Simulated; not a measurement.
# Angle-resolved view of trilayer T-CdI2, part 2 of 3

Aim: the bands that angle-resolved photoemission would see on trilayer T-CdI2, and the vacuum level. Spin–orbit coupling is left out of the bands unless a step names it.

DFT, PBE, plane-wave PAW, default files, scalar-relativistic.

So far, gap on the k-mesh (eV): step 2 (the crystal that the slab is cut from) 2.40.

**4. Bands by layer**

The main run: bands along the zone's path, each state's share in the top and middle regions, the DOS and the planar potential.

The input, input.yaml:

```yaml
crystal:
  lattice:
    - [4.2440000002, 0.0, 0.0]
    - [-2.1220000001, 3.6754118138, 0.0]
    - [0.0, 0.0, 32.1365256]
  atoms:
    - { symbol: I, position: [0.3333333333, 0.6666666667, 0.766841642] }
    - { symbol: Cd, position: [0.0, 0.0, 0.7128186271] }
    - { symbol: I, position: [0.6666666667, 0.3333333333, 0.6589282458] }
    - { symbol: I, position: [0.3333333333, 0.6666666667, 0.5538329081] }
    - { symbol: Cd, position: [0.0, 0.0, 0.5] }
    - { symbol: I, position: [0.6666666667, 0.3333333333, 0.4461670919] }
    - { symbol: I, position: [0.3333333333, 0.6666666667, 0.3410717542] }
    - { symbol: Cd, position: [0.0, 0.0, 0.2871813729] }
    - { symbol: I, position: [0.6666666667, 0.3333333333, 0.233158358] }
kpoints:
  mp_grid: { grid: [6, 6, 1] }
scf:
  occupations: { method: fermi_dirac, width: 0.02 }
  n_extra_bands: 17
hamiltonian:
  xc: pbe
  pseudopotentials: { kind: paw }
output:
  forces: true
  write_potential: true
  volumetric_format: []
  dos:
    projected: true
    de: 0.05
    e_range: [-30, 12]
    method: { smearing: { sigma: 0.12, scheme: gaussian } }
  eigenstates:
    kpoints:
      - [0.33333333, 0.33333333, 0.0]
      - [0.31666667, 0.31666667, 0.0]
      - [0.3, 0.3, 0.0]
      - [0.28333333, 0.28333333, 0.0]
      - [0.26666667, 0.26666667, 0.0]
      - [0.25, 0.25, 0.0]
      # [... 40 more points ...]
      - [0.36666667, 0.26666667, 0.0]
      - [0.35, 0.3, 0.0]
    e_range: [-8.0, 6.0]
    unfold:
      supercell_matrix: [[1, 0, 0], [0, 1, 0], [0, 0, 1]]
      layers:
        axis: 3
        edges: [0.108689, 0.314127, 0.419031, 0.580969, 0.685872, 0.89131]
```

On the command line:

```console
$ dft run input.yaml --threads 4 --pin off --max-ram 14336MiB --backend cpu --events-out ev --progress --plain --runs-dir out
```

Numbers of over 12 decimals in the logs are rounded to 6 here.

Output:

```text
[...]
Crystal: 9 atoms, lattice volume = 501.280 Å³
Basis set: ecut = 420 eV, 9737 PW (Γ), exchange–correlation on 60×60×432 points (8 copies of the dense FFT grid, shifted against one another)
Bands: 98, of which v1, the nominal top of the filled ones, is band 81 counted from 1 (80 counted from 0)
Symmetry: 12 space group operations
[...]
k-points: 7 of 36
[...]
SCF iter   1: F=—  HF=-69845.996032 eV  |F-HF|=—  |Δ(HF+E_count)|=         —  Δρ=5.92e-4  dr2=1.84e-3  ethr=1.77e-3  ⟨swp⟩=11.6  Hψ=3226  notcnv=0  defer=8
[...]
SCF iter   8: F=-69846.000084 eV  HF=-69846.000084 eV  |F-HF|=2.51e-8  |Δ(HF+E_count)|=   1.13e-7  Δρ=2.36e-6  dr2=5.52e-8  ethr=6.17e-11  ⟨swp⟩=17.6  Hψ=6153  notcnv=0
SCF 1 converged in 8 iterations: F = -69846.000084 eV  dr2 = 5.52e-8
[...]
SCF converged after 8 iterations
Free energy (F): -69846.000084 eV
[...]
Internal energy: -69846.000084 eV  (E = F + TS)
E sigma→0 (E₀):  -69846.000084 eV
Fermi energy:    2.924200 eV
[...]
--- Forces (eV/Å), atoms counted from 1 ---
  atom   1  I      0.00000000     0.00000000     0.09789425
  atom   2  Cd     0.00000000    -0.00000000     0.02953516
  atom   3  I     -0.00000000    -0.00000000     0.01447100
  atom   4  I      0.00000000     0.00000000     0.00013070
  atom   5  Cd     0.00000000    -0.00000000     0.00000000
  atom   6  I     -0.00000000    -0.00000000    -0.00013070
  atom   7  I     -0.00000000     0.00000000    -0.01447100
  atom   8  Cd    -0.00000000     0.00000000    -0.02953516
  atom   9  I     -0.00000000    -0.00000000    -0.09789425
  max |Σ_I F_I| component: 1.62e-17 eV/Å
--- Band table (eV; the first three rows and the last of 7) ---
  k-point 0: bands = [... 77 lower, 1.6990, 1.6990, 1.7373, 1.7373, 4.3249, 4.7090, 5.1566, 6.2449, ... 13 higher]
  k-point 1: bands = [... 77 lower, 1.5443, 1.5794, 1.6748, 1.7389, 4.9738, 5.0835, 5.2239, 6.8585, ... 13 higher]
  k-point 2: bands = [... 77 lower, 1.4185, 1.4433, 1.5454, 1.6414, 4.3728, 4.5920, 4.7842, 6.8021, ... 13 higher]
  k-point 6: bands = [... 77 lower, 1.0869, 1.0869, 1.3738, 1.3738, 4.4734, 4.7591, 5.0497, 7.3823, ... 13 higher]
```

Wall time 34 s (4 threads of Arm Neoverse V2, shared host); peak memory 1.9 GiB; 2.2 min of CPU time.

This step gave:

```yaml
free_energy: -69846.0001 eV
share_of_occupied_states_in_no_projected_shell: 0.0092 of the occupied states in the window
```

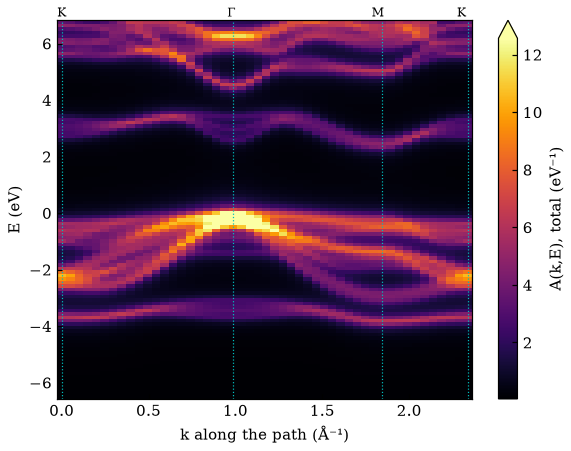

A(k,E), total over k along the path and E. Zero: valence-band maximum.

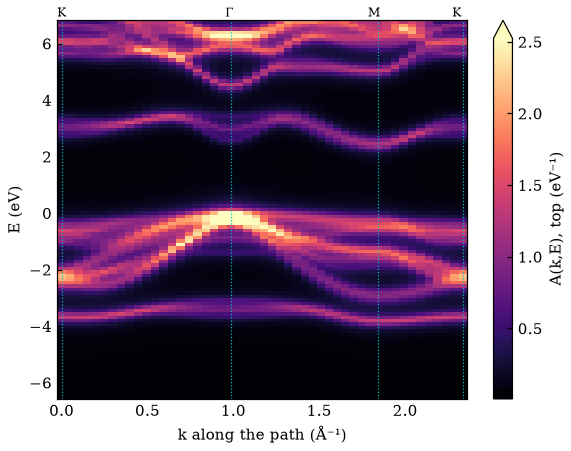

A(k,E), top over k along the path and E. Zero: valence-band maximum.

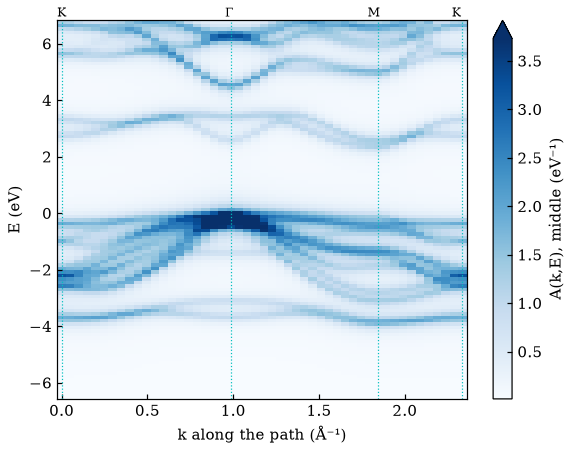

A(k,E), middle over k along the path and E. Zero: valence-band maximum.

Peaks of A(k,E) at the labelled points: for each region the eleven nearest the zero at most, each over 6 % of that point's highest, and the highest may be left out; weight and spread sum the levels within three half widths or 0.3 eV, so near peaks share levels. Peaks of the spectral function, the first 40 of 87 rows:

```
point  weight on  E (eV)  A (1/eV)  weight near the peak  rms spread of levels (eV)
    K      total   -3.67     6.035                     3                       0.05
    K      total   -2.21     10.57                     9                      0.202
    K      total   -0.97     5.535                     4                      0.164
    K      total   -0.65     6.085                     6                      0.251
    K      total   -0.37     5.587                     4                      0.143
    K      total    2.75     2.812                     2                      0.143
    K      total    3.03     3.099                     3                      0.235
    K      total    3.29       2.8                     2                      0.145
    K      total    5.65     4.836                     4                       0.22
    K      total    6.09     5.025                     4                       0.22
    K      total    6.67     4.782                     2                          0
    K        top   -3.65     1.371                 0.663                      0.041
    K        top   -2.21     2.228                  1.79                      0.178
    K        top   -0.95     1.105                 0.961                       0.16
    K        top   -0.65     1.558                  1.24                      0.223
    K        top    3.03     0.898                 0.689                      0.204
    K        top    5.65     0.978                 1.084                      0.209
    K        top    6.09     1.659                 1.084                      0.209
    K        top    6.65     1.005                 0.408                          0
    K     middle   -3.71     1.879                 0.969                      0.059
    K     middle   -2.57     2.615                 2.278                      0.183
    K     middle   -2.21     3.243                 2.712                      0.227
    K     middle   -0.97      1.75                 0.783                      0.084
    K     middle   -0.37     1.891                 0.874                       0.07
    K     middle    2.75     0.987                 0.434                      0.036
    K     middle    3.31     1.013                 0.446                      0.036
    K     middle    5.65     1.538                 0.763                      0.128
    K     middle    6.67     1.808                 0.808                          0
    Γ      total   -3.65     2.883                     2                      0.133
    Γ      total   -3.41     3.147                     3                      0.231
    Γ      total   -3.11     2.818                     2                       0.15
    Γ      total   -1.41     2.781                     1                          0
    Γ      total   -0.85      3.84                     1                          0
    Γ      total   -0.33     16.84                    13                      0.155
    Γ      total   -0.07     15.22                    13                      0.155
    Γ      total    2.59      2.63                     2                      0.192
    Γ      total    2.97     2.787                     2                      0.192
    Γ      total    3.41     2.624                     2                      0.224
    Γ      total    4.53     6.582                     3                      0.011
    Γ        top   -3.39     0.892                 0.697                      0.202
```

The DOS has structure finer than the step of the table below, so its rows give means over 1 eV, whole bins alone (the curve runs from -13.8 to 6.96 eV). Peaks (eV: height): total -11.4: 32.8, -7.4: 91.1, -0.6: 18.7, 6.8: 15.1; I 5p -3.6: 7.65, -2.6: 6.51, -0.6: 17.9, 3.0: 3.34; Cd 4d -7.4: 89.1; I 5s -11.4: 31.2; Cd 5s -11.8: 0.585, -3.6: 4.39, 3.0: 4.51, 3.3: 3.47.

* holds the states left over by the projection beside any projected weight of its own. Table of DOS by E, zero at the valence-band maximum; means over each step; values in states/eV/cell:

```
E (eV)  total    I 5p    Cd 4d     I 5s    Cd 5s   Cd 5p*
   -13      0       0        0        0        0        0
   -12   4.81  0.0385   0.0652     4.40    0.294  0.00617
   -11   7.19  0.0341    0.215     6.87   0.0630   0.0124
   -10      0       0        0        0        0        0
    -9      0       0        0        0        0        0
    -8   7.49   0.157     7.30   0.0316  0.00289  0.00581
    -7   22.5   0.313     21.9    0.235   0.0113   0.0126
    -6      0       0        0        0        0        0
    -5      0       0        0        0        0        0
    -4   4.02    2.44   0.0473    0.114     1.39   0.0227
    -3   4.80    3.90   0.0364    0.144    0.619    0.103
    -2   8.09    7.68   0.0636   0.0272   0.0550    0.265
    -1   11.8    11.3    0.161   0.0254   0.0492    0.262
     0   7.31    7.09    0.160  0.00230  0.00916   0.0474
     1      0       0        0        0        0        0
     2  0.370   0.128   4.8e-4  0.00511    0.205   0.0310
     3   5.39    2.04  0.00387    0.102     2.77    0.478
     4  0.307  0.0904   1.4e-4  0.00981    0.120   0.0872
     5   3.17  0.0822   2.5e-4  0.00817   0.0704     3.01
     6   9.59   0.236  0.00118  0.00849   0.0724     9.27
```

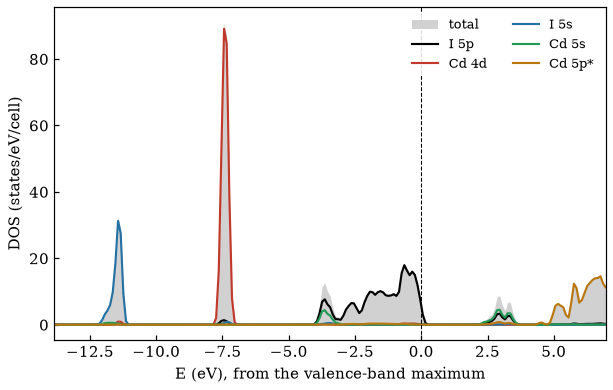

DOS against E.

This run's widths, added to any smearing of the DOS itself: Gaussian 0.6 eV, Lorentzian 0.05 eV plus 0.03 an eV of depth. Table of intensity by binding energy, zero at the valence-band maximum; values in % of the maximum within 13 eV:

```
binding energy (eV)  21.2 eV  60 eV  100 eV  1486.7 eV  5950 eV
                  0     48.2   1.36    5.64       8.08     30.8
                  2     54.1   1.25    6.22       8.83     34.6
                  4     14.3  0.805    2.98       3.45     13.8
                  6     1.99   2.52    2.60       2.59     2.92
                  8     18.2   26.0    26.1       26.3     26.7
                 10    0.514  0.762    1.53       1.25     4.00
                 12        -   1.12    9.31       6.62     37.9
```

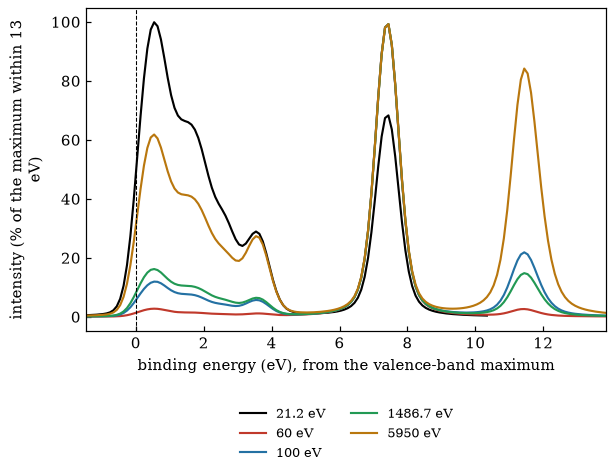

Intensity, plotted against binding energy.

Maxima picked by a test of local sharpness, so broad peaks and shoulders can be missing; peaks within 0.45 eV of a curve's cut are left out. Valence peaks, by row:

```
photon energy (eV)  binding energy (eV)  height (% of the maximum within 13 eV)  main shell  its share (%)
              21.2                7.415                                    68.8       Cd 4d          95.03
              21.2                3.565                                   28.93        I 5p          98.55
              21.2               0.5647                                     100        I 5p          99.21
                60                7.415                                     100       Cd 4d          99.89
               100                11.46                                   21.86        I 5s          93.96
               100                7.415                                     100       Cd 4d          98.96
               100                3.565                                   5.725        I 5p          52.48
               100               0.5647                                   11.97        I 5p          90.36
              1487                11.46                                   14.84        I 5s          91.28
              1487                7.415                                     100       Cd 4d          99.02
              1487                3.565                                   6.468        I 5p          68.37
              1487               0.5147                                   16.21        I 5p          92.99
              5950                11.46                                   84.43        I 5s           97.5
              5950                7.415                                     100       Cd 4d          95.14
              5950                3.565                                   27.43        I 5p          65.01
              5950               0.5147                                   61.86        I 5p          97.66
```

From the valence-band maximum. Table of planar mean, electrostatic potential by z:

```
z (Å)  planar mean, electrostatic potential (eV)
    0                                       6.26
    2                                       6.26
    4                                       6.25
    6                                       5.62
    8                                      -1.11
   10                                      -1.07
   12                                       3.69
   14                                    -0.0617
   16                                      -2.57
   18                                     0.0581
   20                                       4.51
   22                                      -1.12
   24                                      -1.17
   26                                       5.30
   28                                       6.25
   30                                       6.26
```

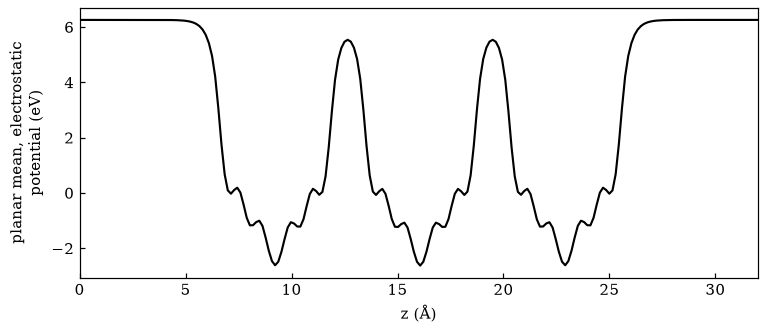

Planar mean, electrostatic potential against z.

The spectra weight each projected shell by its atomic cross section (Dirac–Hartree–Slater) and angular factor, for unpolarised light with the analyser at 90° from the beam. Broadening, on top of any smearing of the DOS itself: a Gaussian of 0.6 eV and a Lorentzian of 0.05 eV plus 0.03 times the binding energy (full widths), Fermi edge at 300 K. Each atom is damped by exp[−depth/(λ cos θ)], θ = 60° from the normal, λ from the universal curve. Curves are cut 10 eV under the photon energy, above any shell that the free atom's threshold puts out of reach, or at the lower edge of the window: 10.4 eV at 21.2 eV, 13.9 eV at 60 eV, 13.9 eV at 100 eV, 13.9 eV at 1486.7 eV and 13.9 eV at 5950 eV. A star in tables and legends marks shells that hold the states left over by the projection (0.9 % of the filled ones), a stand-in for orbitals that the files don't project on. Dipole terms alone, which is rough above 3 keV; no background, satellites or final-state effects.

How the area divides among the shells (%):

```
shell  21.2 eV  60 eV  100 eV  1486.7 eV  5950 eV
 I 5s      0.0    1.7    16.8       11.0     29.4
 I 5p     77.8    3.6    16.3       23.0     40.7
Cd 5s      0.0    0.1     1.2        0.9      2.3
Cd 4d     22.1   94.5    65.7       65.0     27.5
```

Cross sections used, in Mb an electron:

```
shell  21.2 eV  60 eV  100 eV  1486.7 eV  5950 eV
 I 5s        -  0.063   0.046     9.6e-4   7.1e-5
 I 5p      1.9  0.062   0.024     7.5e-4   3.8e-5
Cd 5s   0.0084  0.029   0.020     3.6e-4   2.6e-5
Cd 4d     0.96    2.1   0.086     0.0026   3.2e-5
```

Regions along c: top from 22.0 to 28.6 Å, middle from 13.5 to 18.7 Å.

States with weight above 0.08 nearest the zero at K of the zone, within the window kept, -3.9 to 6.8 eV (levels that the program groups as degenerate share a row):

```
E (eV)  weight, total  weight, top  weight, middle
 -2.58           2.00         0.21            0.98
 -2.39           2.00         0.58            0.04
 -2.23           1.00         0.13            0.50
 -2.19           2.00         0.44            0.75
 -2.08           1.00         0.28            0.01
 -1.95           1.00         0.15            0.43
 -0.98           2.00         0.37            0.73
 -0.65           2.00         0.59            0.06
 -0.36           2.00         0.28            0.82
  2.73           1.00         0.16            0.43
```

States with weight above 0.08 nearest the zero at Γ of the zone, within the window kept, -3.9 to 6.8 eV (levels that the program groups as degenerate share a row):

```
E (eV)  weight, total  weight, top  weight, middle
 -1.41           1.00         0.18            0.31
 -0.89           1.00         0.29            0.04
 -0.40           2.00         0.12            1.19
 -0.36           1.00         0.15            0.37
 -0.34           2.00         0.42            0.09
 -0.29           2.00         0.41            0.64
 -0.11           2.00         0.40            1.00
 -0.04           2.00         0.59            0.05
  0.00           2.00         0.29            0.79
  2.59           1.00         0.19            0.35
```

States with weight above 0.08 nearest the zero at M of the zone, within the window kept, -3.9 to 6.8 eV (levels that the program groups as degenerate share a row):

```
E (eV)  weight, total  weight, top  weight, middle
 -1.46           1.00         0.09            0.57
 -1.36           1.00         0.28            0.01
 -1.32           1.00         0.20            0.35
 -1.29           1.00         0.20            0.37
 -0.66           1.00         0.16            0.34
 -0.51           1.00         0.30            0.04
 -0.48           1.00         0.17            0.38
 -0.40           1.00         0.15            0.48
 -0.26           1.00         0.28            0.01
 -0.16           1.00         0.14            0.44
```

The largest force component on a free atom is 0.098 eV/Å. The relaxation held a dispersion term that this run leaves out, so the two needn't agree; the term doesn't enter the levels.

(Part 2 of 3 ends here.)

[Logs are printed without paths, hosts, clocks, repeated set-up lines and the standing remarks that a program may print on its own settings, such as how far it seeks lower states.]

[Hosts, paths, dates, database ids (printed as entryN), source tags and the programs' standing remarks are cut or masked in the printed files.]

[Maps of the electrostatic potential energy from the program leave out the sawtooth potential of an applied field or a dipole correction, so their vacuum need not be flat; work functions include it.]
